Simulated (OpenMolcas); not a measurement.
# Nb²⁺: multiconfigurational calculation

System: Nb²⁺.
Method: state-averaged XMS-CASPT2, IPEA shift 0, real shift 0.4 hartree, active space 3 electrons in the shell 4d, basis ANO-R3, X2C scalar Hamiltonian, spin-orbit coupling by RASSI with atomic mean-field integrals (OpenMolcas).

## Input file
```
&GATEWAY
Coord
1

Nb 0.0 0.0 0.0
Basis=ANO-R3
Group=XYZ
NoMove
AngMom=0.0 0.0 0.0
AMFI
&SEWARD
&RASSCF
FileOrb=start.orb
Symmetry=1
Spin=4
nActEl=3 0 0
Inactive=9 9
Ras2=5 0
CIRoot=10 10 1
SDav=10
CIMx=300
Iter=120 100
PrWF=0.3
OrbListing=Nothing
MaxOrb=0
Atom
>>> COPY $Project.JobIph JOB001
&RASSCF
FileOrb=start.orb
Symmetry=1
Spin=2
nActEl=3 0 0
Inactive=9 9
Ras2=5 0
CIRoot=40 40 1
SDav=40
CIMx=300
Iter=120 100
PrWF=0.3
OrbListing=Nothing
MaxOrb=0
Atom
>>> COPY $Project.JobIph JOB002
&RASSI
NrOfJobIphs=2 10 40
1 2 3 4 5 6 7 8 9 10
1 2 3 4 5 6 7 8 9 10 11 12 13 14 15 16 17 18 19 20 21 22 23 24 25 26 27
28 29 30 31 32 33 34 35 36 37 38 39 40
IphNames
JOB001
JOB002
EJob
SpinOrbit
DIPRint=1.0
SOCoupling=1000.0
Subsets=2
MEES
Property=10
'ANGMOM' 1 'ANGMOM' 2 'ANGMOM' 3 'MLTPL  1' 1 'MLTPL  1' 2 'MLTPL  1' 3
'AMFI' 1 'AMFI' 2 'AMFI' 3 'MLTPL  2' 6
SOProperty=3
'ANGMOM' 1 'ANGMOM' 2 'ANGMOM' 3
>>> COPY JOB001 $Project.JobIph
&CASPT2
XMultistate=10 1 2 3 4 5 6 7 8 9 10
Frozen=9 9
IPEA=0.0
Shift=0.4
MaxIter=60
WThr=0.0 0.3 0.05
PrWF=0.5
NoMix
>>> COPY JOB002 $Project.JobIph
&CASPT2
XMultistate=40 1 2 3 4 5 6 7 8 9 10 11 12 13 14 15 16 17 18 19 20 21 22
23 24 25 26 27 28 29 30 31 32 33 34 35 36 37 38 39 40
Frozen=9 9
IPEA=0.0
Shift=0.4
MaxIter=60
WThr=0.0 0.3 0.05
PrWF=0.5
NoMix
```

The file start.orb holds starting orbitals from an earlier step. A driver script formed the levels outside the program, from RASSI's spin-orbit matrix and the CASPT2 energies (for multi-state variants, the effective Hamiltonian), averaged over the components of each term or state. The log and the time are those of the CASPT2 step.

Run as:
```bash
OMP_NUM_THREADS=1 MOLCAS_MEM=2252 MOLCAS_PROJECT=a pymolcas a.inp > a.log  # once for each step of the input, in one work folder
```

## Log (extracts)
```
--- CASPT2 ---
Orbital specifications:
      -----------------------

      Symmetry species                           1   2
                                                ag  au
      Frozen orbitals                            9   9
      Inactive orbitals                          0   0
      Active orbitals                            5   0
      Secondary orbitals                        42  41
      Deleted orbitals                           0   0
      Number of basis functions                 56  50
Type of calculation                        XMS-CASPT2
      Fock operator                              state-average
      IPEA shift                                 0.00
      Real shift                                 0.40
      Imaginary shift                            0.00
      The input orbitals will be transformed to quasi-canonical
      The input states will be rotated to diagonalize the Fock operator
Reference energy:       -3816.5673536006
      E2 (Non-variational):      -0.0223634515
      Shift correction:          -0.0030801278
      E2 (Variational):          -0.0254435793
      Total energy:           -3816.5927971799
      Residual norm:              0.0000000805
      Reference weight:           0.99236
      Contributions to the CASPT2 correlation energy
      Active & Virtual Only:         -0.0223634515
      One Inactive Excited:           0.0000000000
      Two Inactive Excited:           0.0000000000
Reference energy:       -3816.5673536006
      E2 (Non-variational):      -0.0198514614
      Shift correction:          -0.0027546578
      E2 (Variational):          -0.0226061192
      Total energy:           -3816.5899597198
      Residual norm:              0.0000000773
      Reference weight:           0.99316
      Contributions to the CASPT2 correlation energy
      Active & Virtual Only:         -0.0198514614
      One Inactive Excited:           0.0000000000
      Two Inactive Excited:           0.0000000000
::    XMS-CASPT2 Root  1     Total energy:  -3816.58867748
::    XMS-CASPT2 Root  2     Total energy:  -3816.58849944
::    XMS-CASPT2 Root  3     Total energy:  -3816.58840782
::    XMS-CASPT2 Root  4     Total energy:  -3816.58837572
::    XMS-CASPT2 Root  5     Total energy:  -3816.58832454
::    XMS-CASPT2 Root  6     Total energy:  -3816.58829249
::    XMS-CASPT2 Root  7     Total energy:  -3816.58825644
::    XMS-CASPT2 Root  8     Total energy:  -3816.54763582
::    XMS-CASPT2 Root  9     Total energy:  -3816.54735536
::    XMS-CASPT2 Root 10     Total energy:  -3816.54729883
--- CASPT2 ---
Orbital specifications:
      -----------------------

      Symmetry species                           1   2
                                                ag  au
      Frozen orbitals                            9   9
      Inactive orbitals                          0   0
      Active orbitals                            5   0
      Secondary orbitals                        42  41
      Deleted orbitals                           0   0
      Number of basis functions                 56  50
Type of calculation                        XMS-CASPT2
      Fock operator                              state-average
      IPEA shift                                 0.00
      Real shift                                 0.40
      Imaginary shift                            0.00
      The input orbitals will be transformed to quasi-canonical
      The input states will be rotated to diagonalize the Fock operator
Reference energy:       -3816.5156475507
      E2 (Non-variational):      -0.0385020721
      Shift correction:          -0.0062011836
      E2 (Variational):          -0.0447032556
      Total energy:           -3816.5603508064
      Residual norm:              0.0000001212
      Reference weight:           0.98473
      Contributions to the CASPT2 correlation energy
      Active & Virtual Only:         -0.0385020721
      One Inactive Excited:           0.0000000000
      Two Inactive Excited:           0.0000000000
Reference energy:       -3816.5156475507
      E2 (Non-variational):      -0.0294300172
      Shift correction:          -0.0048492418
      E2 (Variational):          -0.0342792590
      Total energy:           -3816.5499268097
      Residual norm:              0.0000001239
      Reference weight:           0.98802
      Contributions to the CASPT2 correlation energy
      Active & Virtual Only:         -0.0294300172
      One Inactive Excited:           0.0000000000
      Two Inactive Excited:           0.0000000000
::    XMS-CASPT2 Root  1     Total energy:  -3816.54786899
::    XMS-CASPT2 Root  2     Total energy:  -3816.54785027
::    XMS-CASPT2 Root  3     Total energy:  -3816.54778651
::    XMS-CASPT2 Root  4     Total energy:  -3816.54768068
::    XMS-CASPT2 Root  5     Total energy:  -3816.54757112
::    XMS-CASPT2 Root  6     Total energy:  -3816.54754966
::    XMS-CASPT2 Root  7     Total energy:  -3816.54751588
::    XMS-CASPT2 Root  8     Total energy:  -3816.54735705
::    XMS-CASPT2 Root  9     Total energy:  -3816.54717669
::    XMS-CASPT2 Root 10     Total energy:  -3816.54321337
::    XMS-CASPT2 Root 11     Total energy:  -3816.54304744
::    XMS-CASPT2 Root 12     Total energy:  -3816.54285505
::    XMS-CASPT2 Root 13     Total energy:  -3816.53458612
::    XMS-CASPT2 Root 14     Total energy:  -3816.53450780
::    XMS-CASPT2 Root 15     Total energy:  -3816.53437773
::    XMS-CASPT2 Root 16     Total energy:  -3816.53432843
::    XMS-CASPT2 Root 17     Total energy:  -3816.53428615
::    XMS-CASPT2 Root 18     Total energy:  -3816.53071394
::    XMS-CASPT2 Root 19     Total energy:  -3816.53060288
::    XMS-CASPT2 Root 20     Total energy:  -3816.53053156
::    XMS-CASPT2 Root 21     Total energy:  -3816.53046918
::    XMS-CASPT2 Root 22     Total energy:  -3816.53041507
::    XMS-CASPT2 Root 23     Total energy:  -3816.53031096
::    XMS-CASPT2 Root 24     Total energy:  -3816.53022125
::    XMS-CASPT2 Root 25     Total energy:  -3816.53020291
::    XMS-CASPT2 Root 26     Total energy:  -3816.53005197
::    XMS-CASPT2 Root 27     Total energy:  -3816.52991155
::    XMS-CASPT2 Root 28     Total energy:  -3816.52980862
::    XMS-CASPT2 Root 29     Total energy:  -3816.49356043
::    XMS-CASPT2 Root 30     Total energy:  -3816.49334742
```

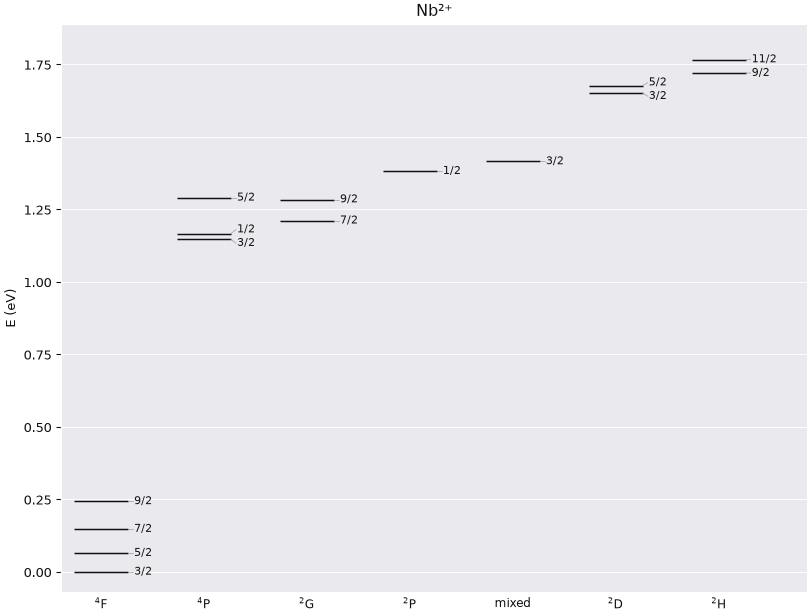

Figure 1. Level diagram of Nb²⁺. The lowest level is 4d³ ⁴F₃/₂. The first excited level, 4d³ ⁴F₅/₂, lies at 0.0648 eV. The ground term spreads over 0.243 eV in the order J = 3/2, 5/2, 7/2, 9/2, a normal multiplet. All levels drawn have even parity, so no electric dipole line joins them. The leading LS term holds 88 % of a level on average, 99 % of the ground level. The ground level has g = 0.402. Spin-orbit coupling puts the ground level 0.151 eV below the lowest spin-free term.

| Configuration | Level | E (eV) | Landé g |
| --- | --- | --- | --- |
| 4d³ | ⁴F₃/₂ | 0 | 0.402 |
| 4d³ | ⁴F₅/₂ | 0.06478 | 1.029 |
| 4d³ | ⁴F₇/₂ | 0.1477 | 1.238 |
| 4d³ | ⁴F₉/₂ | 0.2433 | 1.332 |
| 4d³ | ⁴P₃/₂ | 1.147 | 1.571 |
| 4d³ | ⁴P₁/₂ | 1.167 | 2.280 |
| 4d³ | ²G₇/₂ | 1.211 | 0.890 |
| 4d³ | ²G₉/₂ | 1.284 | 1.100 |
| 4d³ | ⁴P₅/₂ | 1.290 | 1.593 |
| 4d³ | ²P₁/₂ | 1.382 | 1.056 |
| 4d³ | J = 3/2 (even, mixed) | 1.416 | 1.320 |
| 4d³ | ²D₃/₂ | 1.651 | 0.973 |
| 4d³ | ²D₅/₂ | 1.677 | 1.207 |
| 4d³ | ²H₉/₂ | 1.721 | 0.923 |
| 4d³ | ²H₁₁/₂ | 1.766 | 1.091 |

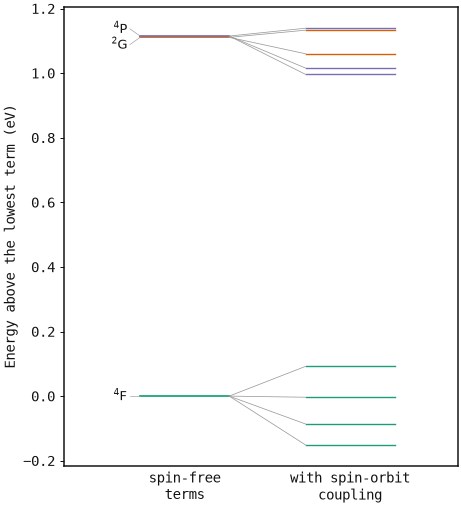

Figure 2. Terms of Nb III (Nb²⁺) without and with spin-orbit coupling; the J values are left off. ⁴F (at 0) splits over 0.243 eV into J = 3/2, 5/2, 7/2, 9/2 from the bottom up (normal); ²G (at 1.11 eV) splits over 0.0730 eV into J = 7/2, 9/2 from the bottom up (normal); ⁴P (at 1.11 eV) splits over 0.143 eV into J = 3/2, 1/2, 5/2 from the bottom up (irregular). The ground level lies 0.151 eV below the lowest term.

## Key numbers

- outcome: converged; degenerate states are split by up to 240 cm⁻¹
- lowest level: 4d³ ⁴F₃/₂
- first excited level: 4d³ ⁴F₅/₂, 523 cm⁻¹ (measured: 516)
- energy of the lowest spin-free term: −3816.58840 hartree
- energy of the lowest spin-orbit level: −3816.59396 hartree
- CASPT2 correlation energy: −0.0211 hartree
- largest spread among components of a term: 239.9 cm⁻¹
- lowest reference weight: 0.984
- hardware: 1 thread of Arm Neoverse V1, 24 GiB of memory available, shared host
- wall time: 6.5 s

## Notes

The components of ²F, which symmetry makes degenerate, are split by 240 cm⁻¹ in CASPT2, and those of 6 more by over 50 cm⁻¹. This is an artefact; the levels of such states rest on averages and are uncertain by about as much. Caveats: only configurations of the active space are included; some levels are strong mixtures of terms (leading term under 70 %).
